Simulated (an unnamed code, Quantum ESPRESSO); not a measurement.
# BeSe (F-43m): third-order response, part 2 of 3

Wanted: vibrational spectra of BeSe (F-43m) from linear and non-linear response.

Quantum ESPRESSO 8.0 development, patched; DFT LDA, scalar-relativistic, plane waves, PseudoDojo norm-conserving pseudopotentials.

So far. Step 2 (A first look): A gap of 2.4 eV opens on this mesh, so the crystal is taken as an insulator; the start stands at 0.68 GPa. Step 4 (Self-consistent run for the response): The cell stands at -0.0060 GPa, close enough for phonons. The relaxed cell has a = 5.082 Å (conventional setting).

The database entry behind the starting cell differs from later determinations by our own check (about 1.3 % short), so it need not match the best structure at ambient conditions.

### 5. Linear response at Γ

At q = 0 one unit cell holds all displacements; symmetry groups them into irreducible representations that are solved one by one. The response to a field gives ε∞ and the Born charges, which polar modes need. Third-order response adds the Raman tensors.

ph.in reads:

```
phonons
&inputph
   prefix = 'x'
   outdir = './tmp'
   fildyn = 'g.dyn'
   tr2_ph = 1.0d-18
   epsil = .true.
   lraman = .true.
   elop = .true.
/
0.000000000000 0.000000000000 0.000000000000
```

Command:

```
OMP_NUM_THREADS=1 mpirun -n 2 ph.x -nk 2 -in ph.in > ph.out
```

The program printed:

```text
[banners, grids, parts of the stress and lines that vanish by symmetry left out]
[banner, memory and clock lines left out]
Program PHONON v.8.0dev

     Dynamical matrices for q-points given in input
     (   1q-points):
       N         xq(1)         xq(2)         xq(3)
       1   0.000000000   0.000000000   0.000000000

     ./tmp/x.save/

     IMPORTANT: XC functional enforced from input :
     Exchange-correlation= PW
                           (   1   4   0   0   0   0   0)
     Any further DFT definition will be discarded
     Please, verify this is what you really want

     G-vector sticks info

     Reading collected, re-writing distributed wavefunctions in ./tmp/

     Number and degeneracy of irreps per q-point
       N         xq(1)         xq(2)         xq(3)   N irreps
       1   0.000000000   0.000000000   0.000000000       2
        3   3

     Calculation of q =    0.0000000   0.0000000   0.0000000

     phonons

     bravais-lattice index     =            2
     lattice parameter (alat)  =       9.6032  a.u.
     unit-cell volume          =     221.4029 (a.u.)^3
     number of atoms/cell      =            2
     number of atomic types    =            2
     kinetic-energy cut-off    =      88.0000  Ry
     charge density cut-off    =     352.0000  Ry
     convergence threshold     =      1.0E-18
     beta                      =       0.7000
     number of iterations used =            4
     Exchange-correlation= PW
                           (   1   4   0   0   0   0   0)

     celldm(1)=    9.60317  celldm(2)=    0.00000  celldm(3)=    0.00000
     celldm(4)=    0.00000  celldm(5)=    0.00000  celldm(6)=    0.00000

     crystal axes: (cart. coord. in units of alat)
               a(1) = ( -0.5000  0.0000  0.5000 )
               a(2) = (  0.0000  0.5000  0.5000 )
               a(3) = ( -0.5000  0.5000  0.0000 )

     reciprocal axes: (cart. coord. in units 2 pi/alat)
               b(1) = ( -1.0000 -1.0000  1.0000 )
               b(2) = (  1.0000  1.0000  1.0000 )
               b(3) = ( -1.0000  1.0000 -1.0000 )

     Atoms inside the unit cell:

     Cartesian axes

     site n.  atom      mass           positions (alat units)
        1  Be      9.0122   tau(    1) = (    0.00000    0.00000    0.00000  )
        2  Se     78.9710   tau(    2) = (   -0.25000    0.25000    0.25000  )

     Computing dynamical matrix for
                    q = (   0.0000000   0.0000000   0.0000000 )

     25 Sym.Ops. (with q -> -q+G )

     G cutoff =  822.2649  (  24693 G-vectors)     FFT grid: ( 45, 45, 45)
     number of k points=    29
                       cart. coord. in units 2pi/alat
        k(    1) = (   0.0000000   0.0000000   0.0000000), wk =   0.0039062
        k(    2) = (  -0.1250000   0.1250000  -0.1250000), wk =   0.0312500
        k(    3) = (  -0.2500000   0.2500000  -0.2500000), wk =   0.0312500
        [... further k-points left out ...]

     PseudoPot. # 1 for Be read from file:
     ./pseudo/Be.upf
     Pseudo is Norm-conserving, Zval =  4.0

     PseudoPot. # 2 for Se read from file:
     ./pseudo/Se.upf
     Pseudo is Norm-conserving + core correction, Zval = 16.0

     Mode symmetry, T_d (-43m)  point group:

     Electric field:
     Dielectric constant
     Born effective charges as d Force / d E
     Raman tensor
     Electro-optic tensor

     Atomic displacements:
     There are    2 irreducible representations

     Representation     1      3 modes -  To be done

     Representation     2      3 modes -  To be done

     Alpha used in Ewald sum =   2.8000

     Electric Fields Calculation

     The passes end when |ddv_scf|^2 is under  6.1E-20 (on this mesh; tr2_ph alone asks  1.0E-18)

      iter #   1   av.it.:   6.9
      thresh= 1.000E-02 alpha_mix =  0.700 |ddv_scf|^2 =  6.413E-08

      [... iterations left out ...]
      iter #   8   av.it.:  13.8
      thresh= 3.246E-11 alpha_mix =  0.700 |ddv_scf|^2 =  1.617E-21

     End of electric fields calculation

          Dielectric constant in cartesian axis

          (       6.157187913       0.000000000      -0.000000000 )
          (      -0.000000000       6.157187913       0.000000000 )
          (      -0.000000000       0.000000000       6.157187913 )

          Effective charges (d Force / dE) in cartesian axis without acoustic sum rule applied (asr)

           atom    1  Be    Mean Z*:        1.47911
      Ex  (        1.47911       -0.00000       -0.00000 )
      Ey  (        0.00000        1.47911        0.00000 )
      Ez  (       -0.00000       -0.00000        1.47911 )
           atom    2  Se    Mean Z*:       -1.49403
      Ex  (       -1.49403        0.00000       -0.00000 )
      Ey  (        0.00000       -1.49403        0.00000 )
      Ez  (        0.00000        0.00000       -1.49403 )

          Effective charges Sum: Mean:       -0.01491
             -0.01491        0.00000        0.00000
              0.00000       -0.01491        0.00000
             -0.00000        0.00000       -0.01491

          Effective charges (d Force / dE) in cartesian axis with asr applied:
           atom    1  Be    Mean Z*:        1.48657
      E*x (        1.48657       -0.00000        0.00000 )
      E*y (       -0.00000        1.48657       -0.00000 )
      E*z (       -0.00000       -0.00000        1.48657 )
           atom    2  Se    Mean Z*:       -1.48657
      E*x (       -1.48657        0.00000       -0.00000 )
      E*y (        0.00000       -1.48657        0.00000 )
      E*z (        0.00000        0.00000       -1.48657 )

     Calling punch_plot_e
     Writing on file  drho

     Computing Pc [DH,Drho] |psi>

     Derivative coefficient:  0.001000    Threshold: 1.00E-12
     Message from routine dhdrhopsi:
     some bands at k + dk did not converge to eth_ns: the Raman tensors may be inaccurate, compare with a run at another eth_ns or dek
     Non-scf  u_k: avg # of iterations = 14.1
     Non-scf Du_k: avg # of iterations = 31.6

          Dielectric constant from finite-differences

          (       6.157248722       0.000000000       0.000000000 )
          (       0.000000000       6.157248722      -0.000000000 )
          (       0.000000000       0.000000000       6.157248722 )

              Electro-optic tensor is defined as
            the derivative of the dielectric tensor
              with respect to one electric field
                 units are Rydberg a.u.

            to obtain the static chi^2 multiply by 1/2

            to convert to pm/Volt multiply per 2.7502

          Electro-optic tensor in cartesian axis:

          (       0.000000000       0.000000000       0.000000000 )
          (       0.000000000       0.000000000      -3.981584218 )
          (       0.000000000      -3.981584218      -0.000000000 )

          (       0.000000000       0.000000000      -3.981584218 )
          (       0.000000000      -0.000000000      -0.000000000 )
          (      -3.981584218       0.000000000      -0.000000000 )

          (       0.000000000      -3.981584218      -0.000000000 )
          (      -3.981584218       0.000000000      -0.000000000 )
          (       0.000000000       0.000000000      -0.000000000 )

          Electro-optic tensor: contribution #   1

          (       0.000000000      -0.000000000       0.000000000 )
          (       0.000000000      -0.000000000      -4.069431391 )
          (      -0.000000000      -4.069431391      -0.000000000 )

          (       0.000000000      -0.000000000      -4.069431391 )
          (       0.000000000       0.000000000       0.000000000 )
          (      -4.069431391      -0.000000000       0.000000000 )

          (      -0.000000000      -4.069431391       0.000000000 )
          (      -4.069431391      -0.000000000       0.000000000 )
          (       0.000000000       0.000000000      -0.000000000 )

          Electro-optic tensor: contribution #   2

          (       0.000000000       0.000000000       0.000000000 )
          (       0.000000000       0.000000000       0.087847173 )
          (       0.000000000       0.087847173      -0.000000000 )

          (       0.000000000       0.000000000       0.087847173 )
          (       0.000000000       0.000000000      -0.000000000 )
          (       0.087847173      -0.000000000       0.000000000 )

          (       0.000000000       0.087847173       0.000000000 )
          (       0.087847173       0.000000000      -0.000000000 )
          (       0.000000000      -0.000000000       0.000000000 )

     Computing Second order response

      iter #   1   av.it.:   9.5
      thresh= 1.000E-02 alpha_mix =  0.700 |ddv_scf|^2 =  1.534E-07

      [... iterations left out ...]
      iter #  10   av.it.:  14.5
      thresh= 3.873E-11 alpha_mix =  0.700 |ddv_scf|^2 =  1.197E-20

          Raman tensor (au^-1) in cartesian axis

           atom      1
          (       0.000000000      -0.000000000       0.000000000 )
          (      -0.000000000       0.000000000       0.759495297 )
          (       0.000000000       0.759495297       0.000000000 )

          (      -0.000000000      -0.000000000       0.759495297 )
          (      -0.000000000       0.000000000       0.000000000 )
          (       0.759495297       0.000000000      -0.000000000 )

          (       0.000000000       0.759495297      -0.000000000 )
          (       0.759495297       0.000000000      -0.000000000 )
          (       0.000000000      -0.000000000      -0.000000000 )

           atom      2
          (      -0.000000000      -0.000000000       0.000000000 )
          (      -0.000000000      -0.000000000      -0.758137209 )
          (      -0.000000000      -0.758137209       0.000000000 )

          (      -0.000000000      -0.000000000      -0.758137209 )
          (      -0.000000000      -0.000000000      -0.000000000 )
          (      -0.758137209      -0.000000000       0.000000000 )

          (       0.000000000      -0.758137209      -0.000000000 )
          (      -0.758137209       0.000000000       0.000000000 )
          (       0.000000000       0.000000000      -0.000000000 )

     Raman tensor (A^2)

     atom #    1    pol.  1
      0.279582970181E-15     -0.570577490166E-17      0.570577490166E-17
     -0.142644372541E-15      0.690398763101E-15      0.374714696379E+01
      0.142644372541E-15      0.374714696379E+01      0.178590754422E-14
     atom #    1    pol.  2
     -0.164896894658E-14     -0.163755739678E-14      0.374714696379E+01
     -0.108980300622E-14      0.542048615658E-15      0.553460165461E-15
[...]
atom #    1    pol.  3
[...]
atom #    2    pol.  1
[...]
atom #    2    pol.  2
[...]
atom #    2    pol.  3
[...]
0.155197077325E-14      0.639046788986E-15     -0.118680117955E-14

     Representation #   1 modes #   1   2   3

     Self-consistent Calculation

     The passes end when |ddv_scf|^2 is under  6.1E-20 (on this mesh; tr2_ph alone asks  1.0E-18)

      iter #   1   av.it.:   9.9
      thresh= 1.000E-02 alpha_mix =  0.700 |ddv_scf|^2 =  5.267E-06

      [... iterations left out ...]
      iter #   8   av.it.:  13.8
      thresh= 2.845E-10 alpha_mix =  0.700 |ddv_scf|^2 =  3.067E-20

     End of self-consistent calculation

     Convergence has been achieved

     Representation #   2 modes #   4   5   6

     Self-consistent Calculation

     The passes end when |ddv_scf|^2 is under  6.1E-20 (on this mesh; tr2_ph alone asks  1.0E-18)

      iter #   1   av.it.:   6.8
      thresh= 1.000E-02 alpha_mix =  0.700 |ddv_scf|^2 =  1.424E-07

      [... iterations left out ...]
      iter #   8   av.it.:  14.0
      thresh= 3.271E-10 alpha_mix =  0.700 |ddv_scf|^2 =  5.176E-20

     End of self-consistent calculation

     Convergence has been achieved

     Number of q in the star =    1
     List of q in the star:
          1   0.000000000   0.000000000   0.000000000

          Dielectric constant in cartesian axis

          (       6.157187913       0.000000000      -0.000000000 )
          (      -0.000000000       6.157187913       0.000000000 )
          (      -0.000000000       0.000000000       6.157187913 )

          Effective charges (d Force / dE) in cartesian axis without acoustic sum rule applied (asr)

           atom    1  Be    Mean Z*:        1.47911
      Ex  (        1.47911       -0.00000       -0.00000 )
      Ey  (        0.00000        1.47911        0.00000 )
      Ez  (       -0.00000       -0.00000        1.47911 )
           atom    2  Se    Mean Z*:       -1.49403
      Ex  (       -1.49403        0.00000       -0.00000 )
      Ey  (        0.00000       -1.49403        0.00000 )
      Ez  (        0.00000        0.00000       -1.49403 )

          Effective charges Sum: Mean:       -0.01491
             -0.01491        0.00000        0.00000
              0.00000       -0.01491        0.00000
             -0.00000        0.00000       -0.01491

          Effective charges (d Force / dE) in cartesian axis with asr applied:
           atom    1  Be    Mean Z*:        1.48657
      E*x (        1.48657       -0.00000        0.00000 )
      E*y (       -0.00000        1.48657       -0.00000 )
      E*z (       -0.00000       -0.00000        1.48657 )
           atom    2  Se    Mean Z*:       -1.48657
      E*x (       -1.48657        0.00000       -0.00000 )
      E*y (        0.00000       -1.48657        0.00000 )
      E*z (        0.00000        0.00000       -1.48657 )

     Diagonalizing the dynamical matrix

     q = (    0.000000000   0.000000000   0.000000000 )

 **************************************************************************
     freq (    1) =       0.009279 [THz] =       0.309524 [cm-1]
     freq (    2) =       0.009279 [THz] =       0.309524 [cm-1]
     freq (    3) =       0.009279 [THz] =       0.309524 [cm-1]
     freq (    4) =      15.685721 [THz] =     523.219347 [cm-1]
     freq (    5) =      15.685721 [THz] =     523.219347 [cm-1]
     freq (    6) =      15.685721 [THz] =     523.219347 [cm-1]
 **************************************************************************

     Mode symmetry, T_d (-43m)  point group:

     freq (   1-   3) =          0.3  [cm-1]   --> T_2  G_15 P_4   I+R
     freq (   4-   6) =        523.2  [cm-1]   --> T_2  G_15 P_4   I+R
```

Read from the output:

```
miss of the charge sum rule                                       : 0.01492 e
largest acoustic frequency at the zone centre before the sum rule : 0.31 cm⁻¹
highest optical zone-centre mode (no LO-TO term)                  : 523.2 cm⁻¹
lowest optical zone-centre mode                                   : 523.2 cm⁻¹
mean high-frequency dielectric constant                           : 6.157
largest Born charge in size (third of the trace)                  : 1.494 e
```

Born charge (rows field, columns displacement), before the sum rule (e), principal values of the symmetric part by kind of site:

| atom | atoms with these values | low | middle | high | mean |
| --- | --- | --- | --- | --- | --- |
| Be1 | 1 | 1.48 | 1.48 | 1.48 | 1.48 |
| Se2 | 1 | -1.49 | -1.49 | -1.49 | -1.49 |

In full for Be1:

```
1.48 0.00 0.00
0.00 1.48 0.00
0.00 0.00 1.48
```

High-frequency dielectric tensor:

```
6.16 0.00 0.00
0.00 6.16 0.00
0.00 0.00 6.16
```

The acoustic modes at Γ come out as far as 0.3 cm⁻¹ from zero, where they should vanish, a small numerical error; the Born charges miss their sum rule by 0.015 e, which is good.

### 6. Modes with the sum rule

A rigid shift of the crystal must cost nothing, but grids and finite bases break this; the acoustic sum rule is imposed before the matrix is diagonalised again. With Born charges the intensities follow, and the static dielectric tensor.

dynmat.in reads:

```
&input
   fildyn = 'g.dyn'
   asr = 'simple'
   fileig = 'dynmat.eig'
   lperm = .true.
/
```

Command:

```
dynmat.x -in dynmat.in > dynmat.out
```

The program printed:

```text
[banner, memory and clock lines left out]
Program DYNMAT v.8.0dev

     Reading Dynamical Matrix from file g.dyn
     ...Force constants read
     ...epsilon and Z* read
     ...Raman cross sections read
     A direction for q was not specified:TO-LO splitting will be absent

     Polarizability (A^3 units)
     multiply by 0.367774 for Clausius-Mossotti correction (not under assume_isolated = 'mt')
        13.464484   -0.000000   -0.000000
         0.000000   13.464484    0.000000
        -0.000000    0.000000   13.464484

     IR activities are in (D/A)^2/amu units
     Raman activities are in A^4/amu units
     multiply Raman by 0.018295 for Clausius-Mossotti correction (not under assume_isolated = 'mt')

# mode   [cm-1]    [THz]      IR          Raman   depol.fact
    1     -0.00   -0.0000    0.0000         0.0000    0.7500
    2      0.00    0.0000    0.0000         0.0000    0.7500
    3      0.00    0.0000    0.0000         0.0000    0.7500
    4    523.23   15.6859    6.3029        36.4387    0.7500
    5    523.23   15.6859    6.3029        36.4387    0.7500
    6    523.23   15.6859    6.3029        36.4387    0.7500

Electronic dielectric permittivity tensor (relative, adimensional)
         6.157188   -0.000000   -0.000000
         0.000000    6.157188    0.000000
        -0.000000    0.000000    6.157188

 ... with zone-center polar mode contributions
         7.653867    0.000000   -0.000000
         0.000000    7.653867    0.000000
        -0.000000    0.000000    7.653867
```

This step gave:

```yaml
mean_static_dielectric_constant: 7.654
```

Unit eigenvectors of the mass-weighted matrix after the sum rule; no LO-TO term. The modes at Γ (shares of kinetic energy by element, %):

| mode | frequency (cm⁻¹) | symmetry | Be % | Se % |
| --- | --- | --- | --- | --- |
| 1 | 0.0 | acoustic | 10 | 90 |
| 2 | 0.0 | acoustic | 10 | 90 |
| 3 | 0.0 | acoustic | 10 | 90 |
| 4 | 523.2 | T2 | 90 | 10 |
| 5 | 523.2 | T2 | 90 | 10 |
| 6 | 523.2 | T2 | 90 | 10 |

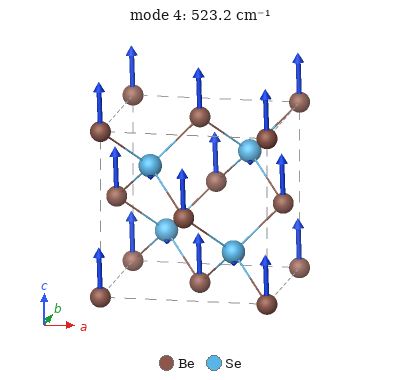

Displacement patterns of mode 4 at Γ; arrows are exaggerated. Bonds to atoms that aren't drawn are left out. Some periodic images of atoms are drawn too.

Degenerate modes summed, no LO-TO term. Lines of the infrared spectrum (strongest = 100):

| position (cm⁻¹) | lines merged | label | IR intensity, relative |
| --- | --- | --- | --- |
| 523 | 3 | T2 | 100 |

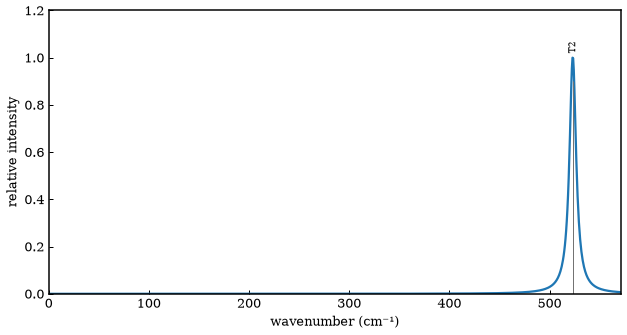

The infrared spectrum, broadened with Lorentzians of width 8 cm⁻¹; bars mark the lines.

Degenerate modes summed. Lines of the Raman spectrum (strongest = 100):

| position (cm⁻¹) | lines merged | label | Raman activity, relative |
| --- | --- | --- | --- |
| 523 | 3 | T2 | 100 |

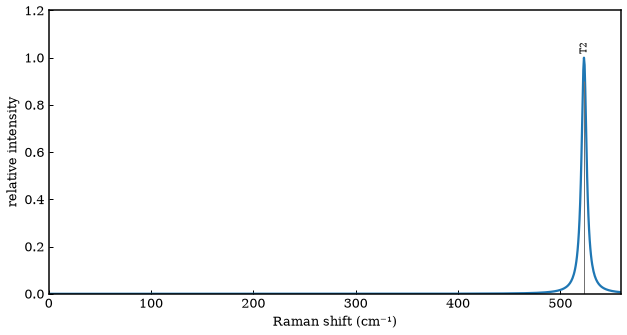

The Raman spectrum, broadened with Lorentzians of width 6 cm⁻¹; bars mark the lines.

Static dielectric tensor (ions relaxed, fixed cell):

```
7.65 0.00 0.00
0.00 7.65 0.00
0.00 0.00 7.65
```

The rule moves no optical mode by more than 0.1 cm⁻¹.

### 7. Sum rules set otherwise (asr crystal)

The rule can be imposed in more than one way; the choices should agree where the raw error is small.

dynmat.in reads:

```
&input
   fildyn = 'g.dyn'
   asr = 'crystal'
   fileig = 'dynmat.eig'
   lperm = .true.
/
```

Command:

```
dynmat.x -in dynmat.in > dynmat.out
```

The program printed:

```text
[banner, memory and clock lines left out]
Program DYNMAT v.8.0dev

     Reading Dynamical Matrix from file g.dyn
     ...Force constants read
     ...epsilon and Z* read
     ...Raman cross sections read
     Acoustic Sum Rule: || Z*(ASR) - Z*(orig)|| =    1.826626E-02
     Acoustic Sum Rule: ||dyn(ASR) - dyn(orig)||=    1.311649E-05
     A direction for q was not specified:TO-LO splitting will be absent

     Polarizability (A^3 units)
     multiply by 0.367774 for Clausius-Mossotti correction (not under assume_isolated = 'mt')
        13.464484   -0.000000   -0.000000
         0.000000   13.464484    0.000000
        -0.000000    0.000000   13.464484

     IR activities are in (D/A)^2/amu units
     Raman activities are in A^4/amu units
     multiply Raman by 0.018295 for Clausius-Mossotti correction (not under assume_isolated = 'mt')

# mode   [cm-1]    [THz]      IR          Raman   depol.fact
    1     -0.00   -0.0000    0.0000         0.0000    0.7500
    2     -0.00   -0.0000    0.0000         0.0000    0.7500
    3      0.00    0.0000    0.0000         0.0000    0.7500
    4    523.23   15.6859    6.3029        36.4387    0.7500
    5    523.23   15.6859    6.3029        36.4387    0.7500
    6    523.23   15.6859    6.3029        36.4387    0.7500

Electronic dielectric permittivity tensor (relative, adimensional)
         6.157188   -0.000000   -0.000000
         0.000000    6.157188    0.000000
        -0.000000    0.000000    6.157188

 ... with zone-center polar mode contributions
         7.653866   -0.000000   -0.000000
        -0.000000    7.653866   -0.000000
        -0.000000   -0.000000    7.653866
```

Zone-centre frequencies as printed; negative means imaginary. Modes:

| mode | frequency (cm⁻¹) |
| --- | --- |
| 1 | 0 |
| 2 | 0 |
| 3 | 0 |
| 4 | 523.2 |
| 5 | 523.2 |
| 6 | 523.2 |

Against the first rule no mode moves by more than 0.1 cm⁻¹.

[end of part 2 of 3]

[Host names and launcher messages were left out of these logs when they were recorded.]

[Logs are printed without paths, hosts, clocks, repeated set-up lines and the standing remarks that a program may print on its own settings, such as how far it seeks lower states.]

[Hosts, paths, dates, database ids (printed as entryN), source tags and the programs' standing remarks are cut or masked in the printed files.]
